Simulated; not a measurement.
**Angle-resolved view of monolayer YI3**

Wanted: the bands by layer, the work function or ionisation potential, and valence spectra of monolayer YI3.

Main program and level: unnamed code; DFT, PBEsol, plane-wave PAW, default files, scalar-relativistic, in the first sound run; inputs show where later runs differ.

## Step 1: The starting structure

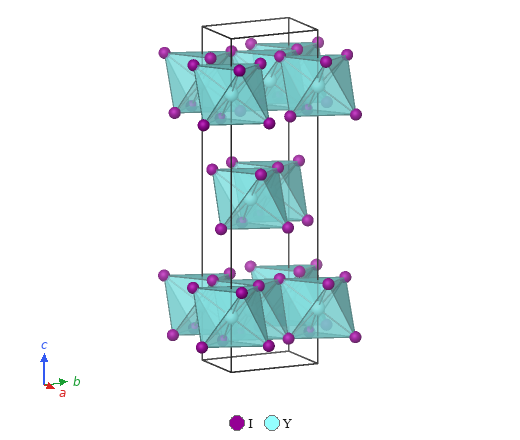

Start, viewed slightly off an axis; iodine purple, yttrium light teal. This picture shows the conventional cell, with its axes. Some periodic images of atoms are drawn too.

## Step 2: The crystal that the slab is cut from

The crystal itself, as given and without relaxation, is the reference for what the surface changes.

input.yaml reads:

```yaml
crystal:
  lattice:
    - [3.7432, 2.1611375276, 6.96]
    - [-3.7432, 2.1611375276, 6.96]
    - [0.0, -4.3222750553, 6.96]
  atoms:
    - { symbol: I, position: [0.07123, 0.41754, 0.76059] }
    - { symbol: I, position: [0.76059, 0.07123, 0.41754] }
    - { symbol: I, position: [0.41754, 0.76059, 0.07123] }
    - { symbol: I, position: [0.92877, 0.58246, 0.23941] }
    - { symbol: I, position: [0.23941, 0.92877, 0.58246] }
    - { symbol: I, position: [0.58246, 0.23941, 0.92877] }
    - { symbol: "Y", position: [0.16627, 0.16627, 0.16627] }
    - { symbol: "Y", position: [0.83373, 0.83373, 0.83373] }
kpoints:
  mp_grid: { grid: [4, 4, 4] }
scf:
  occupations: { method: fermi_dirac, width: 0.02 }
  n_extra_bands: 4
hamiltonian:
  xc: pbesol
  pseudopotentials: { kind: paw }
output:
  forces: true
  stress: true
```

On the command line:

```sh
dft run input.yaml --threads 4 --pin off --max-ram 14336MiB --backend cpu --events-out ev --progress --plain --runs-dir out
```

Numbers of over 12 decimals in the logs are rounded to 6 here.

Output:

```text
scf.n_extra_bands = 4 over 62 filled bands (N_el = 124.0): the run solves 66 bands
Engine: dft, aarch64-unknown-linux-gnu
Pseudopotentials: kind: paw
Pseudopotential: I, paw, valence charge 17, recommended cutoff 420 eV (normal), I.paw
Pseudopotential: Y, paw, valence charge 11, recommended cutoff 420 eV (normal), Y.paw
Functional definition: PBEsol
  exchange = pbesol_x
  correlation = pbesol_c
Crystal: 8 atoms, lattice volume = 337.820 Å³
Basis set: ecut = 420 eV, 6599 PW (Γ), exchange–correlation on 120×120×120 points (8 copies of the dense FFT grid, shifted against one another)
Bands: 66, of which v1, the nominal top of the filled ones, is band 62 counted from 1 (61 counted from 0)
Symmetry: 6 space group operations
Space group: R-3 (ITA 148), of the structure as read, at distance tolerance 7.0e-5 Å
k-points: 14 of 64
Non-local potential: I, projectors of the file, l = 0: 2, l = 1: 2, l = 2: 2, l = 3: 2
Non-local potential: Y, projectors of the file, l = 0: 3, l = 1: 2, l = 2: 2, l = 3: 1
PAW form: soft (Blöchl's): semilocal exchange-correlation on the pseudo side does not see the compensation charge
PAW frozen core: I, regenerated for the run's functional, and the local potential with it (the file was generated under x = pbe(κ = 0.804, μ = 0.219515), c = pbe(β = 0.066725))
PAW frozen core: Y, regenerated for the run's functional, and the local potential with it (the file was generated under x = pbe(κ = 0.804, μ = 0.219515), c = pbe(β = 0.066725))
PAW one-centre angular grid: I, 590 points (default); XC on 64 Gauss nodes
PAW one-centre angular grid: Y, 590 points (default); XC on 64 Gauss nodes
Initial density: superposition of atomic densities (neutral atoms: chi_scale 0, normalization atom), corrected by the library's trained network
Initial wavefunctions: pseudopotential atomic-orbital guess
Functional: x = pbesol(κ = 0.804, μ = 0.123457), c = pbesol(β = 0.046)
SCF iter   1: F=—  HF=-52195.194153 eV  |F-HF|=—  |Δ(HF+E_count)|=         —  Δρ=1.82e-3  dr2=1.50e-2  ethr=1.77e-3  ⟨swp⟩=6.7  Hψ=3920  notcnv=0
preconditioner: auto → Resta (q_TF=auto, 2.309 Å⁻¹)  ε∞=4.9  [insulator: Δε(μ)=2.660 eV  Ē_g=7.045 eV  σ=0.020 eV  W_gap=1.00  n_scr=64 (ndim 8)  ℏωp=14.0 eV  f_vac=0.127  D(μ)=0.00/eV (n_scr^D=0)  ε∞_Penn≈4.9]
SCF iter   2: F=—  HF=-52195.189984 eV  |F-HF|=—  |Δ(HF+E_count)|=   4.17e-3  Δρ=1.11e-3  dr2=3.94e-3  ethr=1.21e-5  ⟨swp⟩=2.6  Hψ=1395  notcnv=0
SCF iter   3: F=—  HF=-52195.190517 eV  |F-HF|=—  |Δ(HF+E_count)|=   5.34e-4  Δρ=2.78e-4  dr2=2.58e-4  ethr=3.18e-6  ⟨swp⟩=2.0  Hψ=1815  notcnv=0
SCF iter   4: F=—  HF=-52195.190435 eV  |F-HF|=—  |Δ(HF+E_count)|=   8.24e-5  Δρ=1.05e-4  dr2=6.08e-5  ethr=2.08e-7  ⟨swp⟩=2.0  Hψ=1792  notcnv=0
SCF iter   5: F=—  HF=-52195.190489 eV  |F-HF|=—  |Δ(HF+E_count)|=   5.39e-5  Δρ=5.11e-5  dr2=1.19e-5  ethr=4.91e-8  ⟨swp⟩=2.0  Hψ=1260  notcnv=0
SCF iter   6: F=—  HF=-52195.190499 eV  |F-HF|=—  |Δ(HF+E_count)|=   1.03e-5  Δρ=1.17e-5  dr2=7.50e-7  ethr=9.62e-9  ⟨swp⟩=2.0  Hψ=1260  notcnv=0
SCF iter   7: F=-52195.190500 eV  HF=-52195.190500 eV  |F-HF|=2.98e-8  |Δ(HF+E_count)|=   1.02e-6  Δρ=3.05e-6  dr2=3.25e-8  ethr=8.06e-11  ⟨swp⟩=3.0  Hψ=3528  notcnv=0
SCF 1 converged in 7 iterations: F = -52195.190500 eV  dr2 = 3.25e-8
  greatest PAW one-centre occupation: 0.999 electrons in one spin orbital (limit 2), on the I atom at site 4 (counted from 0), in its partial waves of l = 2
SCF converged after 7 iterations
Free energy (F): -52195.190500 eV
Harris-Foulkes:  -52195.190500 eV  (|F-HF|=2.98e-8)
Internal energy: -52195.190500 eV  (E = F + TS)
E sigma→0 (E₀):  -52195.190500 eV
Fermi energy:    5.737189 eV
--- Per-component energies (eV) ---
  E_band       = -2684.638533
  E_kinetic    = 1742.085395
  E_local      = -14428.166715  (includes V_loc(G=0)·N_el)
  E_nonlocal   = -429.218376
  E_hartree    = 7105.114020
  E_xc         = -1105.356475
  E_vxc        = -1165.410069  (∫ρ·V_xc dr)
  E_paw        = -33967.860666  (= ΣΔE_a)
  E_vpaw       = -2614.174462  (= ΣTr[D̂ρ^β])
  E_aug_tail   = 0.000126  (compensation charges beyond the density's cutoff)
  E_ewald      = -11114.558206
  E_core_change = 2.770398  (= ΣΔE_core)
  E_smearing   = -0.000000  (= −TS)
  E_closure    = 0.000000  (closes the sum)
  Σ components = -52195.190500   (vs F -52195.190500, Δ=0.00e0)
--- Forces (eV/Å), atoms counted from 1 ---
  atom   1  I     -0.01887108    -0.04604186     0.04482597
  atom   2  I      0.04930896     0.00667809     0.04482597
  atom   3  I     -0.03043788     0.03936377     0.04482597
  atom   4  I      0.01887108     0.04604186    -0.04482597
  atom   5  I     -0.04930896    -0.00667809    -0.04482597
  atom   6  I      0.03043788    -0.03936377    -0.04482597
  atom   7  Y      0.00000000     0.00000000    -0.00315730
  atom   8  Y     -0.00000000    -0.00000000     0.00315730
  max |Σ_I F_I| component: 6.94e-18 eV/Å
--- Stress (GPa, compression-positive) ---
       -0.285788      -0.000000      -0.000000
        0.000000      -0.285788      -0.000000
       -0.000000      -0.000000      -0.167026
  P = ⅓ Tr σ = -0.2462 GPa (-2.462 kbar)
```

The job ended after 4.1 s (4 threads of Arm Neoverse V2, shared host; peak memory 0.99 GiB; 16 s of CPU time).

Numbers from this step:

```yaml
free_energy: -52195.1905 eV
fermi_energy: 5.737 eV
gap_by_band_count: 2.697 eV
symmetry_operations: 6
pressure: -0.2462 GPa
```

The run ends at a pressure of -0.25 GPa, with forces up to 0.067 eV/Å.

## Step 3: Relaxing the atoms

System of this step: YI3. The cell holds 8 atoms: 6 I and 2 Y. Its edges and angles: a = 7.486 Å, b = 7.486 Å, c = 18.489 Å, α = 90.0°, β = 90.0°, γ = 120.0°. It derives from YI3. How the cell was made: sheets cut from a layered crystal; 1 sheet. Regions: L1, 3 atoms (3 I); L2, 2 atoms (2 Y); L3, 3 atoms (3 I). Vacuum lies along c.

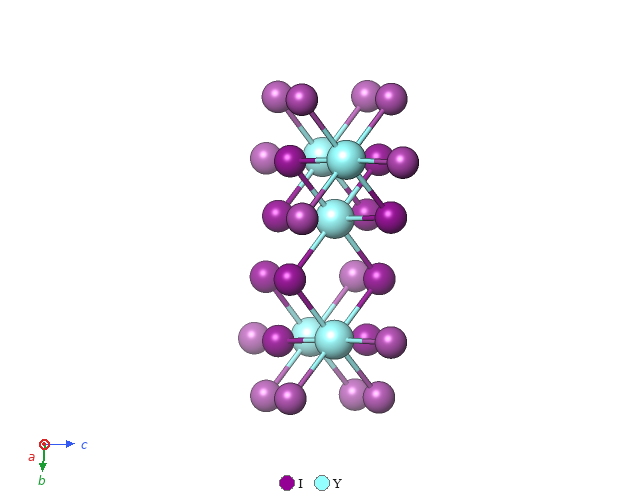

The cell of this step (iodine purple, yttrium teal). Some periodic images of atoms are drawn too.

Levels and vacuum steps follow bond lengths, so the atoms are relaxed first. A dispersion term is on.

input.yaml reads:

```yaml
crystal:
  lattice:
    - [7.4864, 0.0, 0.0]
    - [-3.7432, 6.483412583, 0.0]
    - [0.0, 0.0, 18.4889088]
  atoms:
    - { symbol: I, position: [0.989196667, 0.321443333, 0.594351398] }
    - { symbol: I, position: [0.332246667, 0.010803333, 0.594351398] }
    - { symbol: I, position: [0.678556667, 0.667753333, 0.594351398] }
    - { symbol: "Y", position: [0.666666667, 0.333333333, 0.500447966] }
    - { symbol: "Y", position: [0.0, 0.0, 0.499552034] }
    - { symbol: I, position: [0.67747, 0.01189, 0.405648602] }
    - { symbol: I, position: [0.33442, 0.32253, 0.405648602] }
    - { symbol: I, position: [0.98811, 0.66558, 0.405648602] }
kpoints:
  mp_grid: { grid: [3, 3, 1] }
scf:
  occupations: { method: fermi_dirac, width: 0.02 }
  n_extra_bands: 8
hamiltonian:
  xc: pbesol
  pseudopotentials: { kind: paw }
  dispersion: d3bj
output:
  forces: true
  write_potential: true
  volumetric_format: []
relax:
  f_tol: 0.03
  max_steps: 45
  cell: { fix: [c, alpha, beta] }
```

Output:

```text
[...]
Crystal: 8 atoms, lattice volume = 897.404 Å³
Basis set: ecut = 420 eV, 17569 PW (Γ), exchange–correlation on 108×108×250 points (8 copies of the dense FFT grid, shifted against one another)
Bands: 70, of which v1, the nominal top of the filled ones, is band 62 counted from 1 (61 counted from 0)
Symmetry: 6 space group operations
[...]
k-points: 3 of 9
[...]
SCF iter   1: F=—  HF=-52196.598469 eV  |F-HF|=—  |Δ(HF+E_count)|=         —  Δρ=1.10e-3  dr2=1.45e-2  ethr=1.77e-3  ⟨swp⟩=10.0  Hψ=954  notcnv=0
[...]
SCF iter   7: F=-52196.599681 eV  HF=-52196.599681 eV  |F-HF|=3.34e-8  |Δ(HF+E_count)|=   4.30e-7  Δρ=1.37e-6  dr2=2.39e-8  ethr=8.06e-11  ⟨swp⟩=10.0  Hψ=1394  notcnv=0
SCF 1 converged in 7 iterations: F = -52196.599681 eV  dr2 = 2.39e-8
[...]
relax step   1: F+E_penalty+E_count = -52196.59968087 eV  Δ(F+E_penalty+E_count) = +0.000e0 eV  max|allowed force component| = 8.928e-2 eV/Å  Δτ_max = 0.0000 Å  P = -0.310 GPa  Ω = 897.404 Å³  fix = [c, alpha, beta]  reactions: c -0.172 GPa  (7 SCF iters, dr2 threshold 1.00e-7 eV, accepted)
Crystal: 8 atoms, lattice volume = 875.053 Å³
Basis set: ecut = 420 eV, 17113 PW (Γ), exchange–correlation on 108×108×250 points (8 copies of the dense FFT grid, shifted against one another)
[...]
iter 1 solved again at ethr=1.25e-5 eV; its pass at ethr=3.10e-3 eV (dr2=1.55e-2 eV) is discarded
[...]
SCF iter   5: F=-52196.634938 eV  HF=-52196.634938 eV  |F-HF|=4.45e-7  |Δ(HF+E_count)|=   2.66e-6  Δρ=6.63e-6  dr2=3.68e-7  ethr=4.02e-10  ⟨swp⟩=11.0  Hψ=1615  notcnv=0
SCF 2 converged in 5 iterations: F = -52196.634938 eV  dr2 = 3.68e-7
[...]
relax step   2: F+E_penalty+E_count = -52196.63493802 eV  Δ(F+E_penalty+E_count) = -3.526e-2 eV  max|allowed force component| = 2.722e-2 eV/Å  Δτ_max = 0.0244 Å  P = -0.055 GPa  Ω = 875.053 Å³  energy of the carried Pulay correction = +8.308e-4 eV  fix = [c, alpha, beta]  reactions: c +0.047 GPa  (5 SCF iters, dr2 threshold 4.98e-7 eV, accepted)
Crystal: 8 atoms, lattice volume = 847.332 Å³
Basis set: ecut = 420 eV, 16561 PW (Γ), exchange–correlation on 108×108×250 points (8 copies of the dense FFT grid, shifted against one another)
[...]
SCF iter   7: F=-52196.646829 eV  HF=-52196.646829 eV  |F-HF|=3.44e-9  |Δ(HF+E_count)|=   1.03e-7  Δρ=5.93e-7  dr2=2.95e-9  ethr=2.25e-11  ⟨swp⟩=9.0  Hψ=1250  notcnv=0
SCF 3 converged in 7 iterations: F = -52196.646829 eV  dr2 = 2.95e-9
relax step   3: F+E_penalty+E_count = -52196.64682877 eV  Δ(F+E_penalty+E_count) = -1.189e-2 eV  max|allowed force component| = 8.018e-3 eV/Å  Δτ_max = 0.0463 Å  P = +0.015 GPa  Ω = 847.332 Å³  energy of the carried Pulay correction = +1.912e-3 eV  fix = [c, alpha, beta]  reactions: c -0.022 GPa  (7 SCF iters, dr2 threshold 2.79e-8 eV, accepted)
[...]
relax step   4: F+E_penalty+E_count = -52196.64676718 eV  Δ(F+E_penalty+E_count) = +6.159e-5 eV  max|allowed force component| = 1.216e-2 eV/Å  Δτ_max = 0.0148 Å  P = -0.004 GPa  Ω = 852.811 Å³  energy of the carried Pulay correction = +1.693e-3 eV  fix = [c, alpha, beta]  reactions: c +0.011 GPa  (8 SCF iters, accepted)
Basis set: ecut = 420 eV, 16681 PW (Γ), exchange–correlation on 100×100×250 points (8 copies of the dense FFT grid, shifted against one another)
[...]
SCF iter   1: F=—  HF=-52196.645240 eV  |F-HF|=—  |Δ(HF+E_count)|=         —  Δρ=2.18e-5  dr2=6.62e-7  ethr=8.64e-7  ⟨swp⟩=4.0  Hψ=1519  notcnv=0
eigensolver tolerance schedule: the retry pair's looser diagonalisation over-reported the residual by 1617.44 of it (diagonalisation noise at 0.82 of the residual, at the tolerance the schedule requests for it); recorded, not acted on — ethr = c·dr2/N_el stays at c = 1.0e-1
[...]
SCF iter   2: F=—  HF=-52196.645024 eV  |F-HF|=—  |Δ(HF+E_count)|=   2.16e-4  Δρ=1.04e-5  dr2=1.63e-7  ethr=5.34e-10  ⟨swp⟩=3.3  Hψ=473  notcnv=0
[...]
SCF iter   6: F=-52196.645024 eV  HF=-52196.645024 eV  |F-HF|=2.18e-11  |Δ(HF+E_count)|=  2.18e-11  Δρ=3.94e-8  dr2=9.01e-12  ethr=1.00e-12  ⟨swp⟩=8.7  Hψ=1067  notcnv=0
SCF 5 converged in 6 iterations: F = -52196.645024 eV  dr2 = 9.01e-12
[...]
relax step   5: F+E_penalty+E_count = -52196.64502385 eV  Δ(F+E_penalty+E_count) = +1.743e-3 eV  max|allowed force component| = 1.214e-2 eV/Å  Δτ_max = 0.0000 Å  P = -0.004 GPa  Ω = 852.811 Å³  fix = [c, alpha, beta]  reactions: c +0.011 GPa  stress off target by 1.11e-2 GPa on what of the cell is left free  SCF on the basis re-selected at this cell (its energy is not comparable with the rows above)  (6 SCF iters)
basis re-selected at this cell: Δ(F+E_penalty+E_count) = +1.743e-3 eV, ΔP = +0.000 GPa vs the last step (what re-selecting the basis moved, of the pressure what is left beyond the Pulay correction that the steps carried, after the strain that the cell walked since its last selection, with what the two solves' SCF thresholds leave and, on support functions, any second-order correction that the steps lacked; it is no measure of the basis error at this ecutwfc). The dense FFT grid was sized anew with the basis: this SCF ran on 50×50×125 points, the steps before it on 54×54×125, so part of this shift can come from that change (see relax.cell in the input reference). [rest of the remark cut]
SCF converged after 6 iterations
Free energy (F): -52196.645024 eV
[...]
Internal energy: -52196.645024 eV  (E = F + TS)
E sigma→0 (E₀):  -52196.645024 eV
Fermi energy:    -0.715152 eV
[...]
--- Forces (eV/Å), atoms counted from 1 ---
  atom   1  I     -0.00446018    -0.01144822     0.00839211
  atom   2  I     -0.00768435     0.00958674     0.00839211
  atom   3  I      0.01214454     0.00186148     0.00839211
  atom   4  Y      0.00000000    -0.00000000    -0.00368213
  atom   5  Y     -0.00000000     0.00000000     0.00368213
  atom   6  I      0.00446018     0.01144822    -0.00839211
  atom   7  I      0.00768435    -0.00958674    -0.00839211
  atom   8  I     -0.01214454    -0.00186148    -0.00839211
  max |Σ_I F_I| component: 3.47e-18 eV/Å
--- Stress (GPa, compression-positive) ---
       -0.011144      -0.000000      -0.000000
        0.000000      -0.011144      -0.000000
       -0.000000      -0.000000       0.011046
  P = ⅓ Tr σ = -0.0037 GPa (-0.037 kbar)
--- Band table (eV) ---
  k-point 0: bands = [... 58 lower, -2.4136, -2.4136, -2.0773, -2.0773, 1.1652, 1.1868, 1.1868, 1.4848, ... 4 higher]
  k-point 1: bands = [... 58 lower, -2.7849, -2.5104, -2.5085, -2.2801, 0.7345, 0.9628, 1.1034, 1.7064, ... 4 higher]
  k-point 2: bands = [... 58 lower, -2.6376, -2.6376, -2.4200, -2.4200, 0.6618, 0.6618, 0.7437, 1.9223, ... 4 higher]
--- Relaxed structure (4 steps of the walk, 4 accepted, 1 SCFs on fresh bases) ---
  F+E_penalty+E_count = -52196.64502385 eV   max|allowed force component| = 1.214e-2 eV/Å   (the final SCF, on the basis selected at the relaxed cell)
  cell:  # Å, volume = 852.8112 Å³
    - [7.298027, -1.5241334125623363e-18, 0]
    - [-3.649014, 6.320277, 0]
    - [0, 0, 18.4889088]
  atoms:
    - { symbol: I, position: [0.997776, 0.331132, 0.594391] }
    - { symbol: I, position: [0.333356, 0.0022237, 0.594391] }
    - { symbol: I, position: [0.668868, 0.666644, 0.594391] }
    - { symbol: Y, position: [0.666667, 0.333333, 0.500034] }
    - { symbol: Y, position: [1.2143042267303367e-17, 2.1439244763165767e-17, 0.499966] }
    - { symbol: I, position: [0.668890, 0.00220097, 0.405609] }
    - { symbol: I, position: [0.333311, 0.331110, 0.405609] }
    - { symbol: I, position: [0.997799, 0.666689, 0.405609] }
```

The job ended after 13 s (4 threads; peak memory 1.3 GiB; 51 s of CPU time).

The steps of the relaxation:

```csv
step,energy less that of the first step (eV),largest force component (eV/Å),pressure (GPa),volume (Å³)
1,0.0000,0.0893,-0.31,897.40
2,-0.0353,0.0272,-0.05,875.05
3,-0.0471,0.0080,0.02,847.33
4,-0.0471,0.0122,0.00,852.81
5*,-0.0453,0.0121,0.00,852.81
```

Relaxation steps marked * repeat the geometry before them on a plane-wave basis chosen anew for their cell, so energy and pressure can jump there.

Forces are held to the 6 operations that the run works with; a distortion that breaks them can't arise in this run.

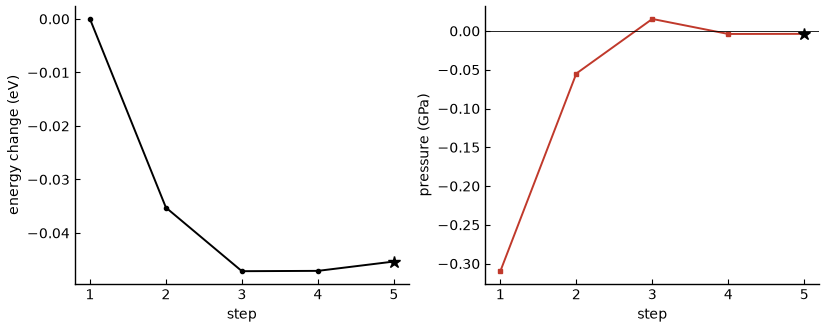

Energy and pressure along the relaxation. Stars mark steps on a basis chosen anew.

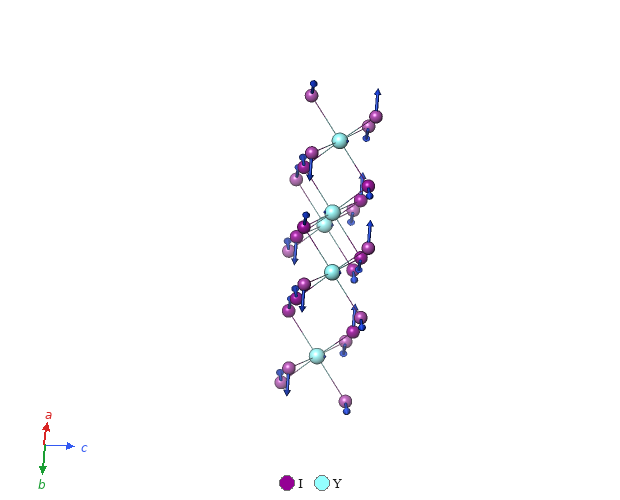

Displacements in the relaxation, exaggerated, measured against the changing cell; the longest in the cell stands for 0.07 Å. Some periodic images of atoms are drawn too.

```csv
cell as run,before,after,change
a (Å),7.486,7.298,-2.5 %
b (Å),7.486,7.298,-2.5 %
```

The atoms that moved most (Å, along periodic axes as changes of fractional coordinates times the final cell, across vacuum about the mean position):

```csv
atom,dx,dy,dz,length
I8,0.067,0.007,-0.001,0.067
I3,-0.067,-0.007,0.001,0.067
I6,-0.027,-0.061,-0.001,0.067
I1,0.027,0.061,0.001,0.067
I2,0.039,-0.054,0.001,0.067
I7,-0.039,0.054,-0.001,0.067
Y4,0.000,0.000,-0.008,0.008
Y5,0.000,0.000,0.008,0.008
```

This step gave:

```yaml
free_energy: -52196.6450 eV
fermi_energy: -0.7152 eV
pressure: -0.003747 GPa
gap_on_the_k_mesh: 2.739 eV
ionisation_potential_upper_face: 6.331 eV
upper_vacuum_level_less_the_lowest_empty_level_kohn_sham_affinity: 3.592 eV
ionisation_potential_lower_face: 6.331 eV
```

The relaxation ends with a largest force component of 0.012 eV/Å.

(Continued in part 2 of 3.)

[Logs are printed without paths, hosts, clocks, repeated set-up lines and the standing remarks that a program may print on its own settings, such as how far it seeks lower states.]

[Hosts, paths, dates, database ids (printed as entryN), source tags and the programs' standing remarks are cut or masked in the printed files.]

[Maps of the electrostatic potential energy from the program leave out the sawtooth potential of an applied field or a dipole correction, so their vacuum need not be flat; work functions include it.]
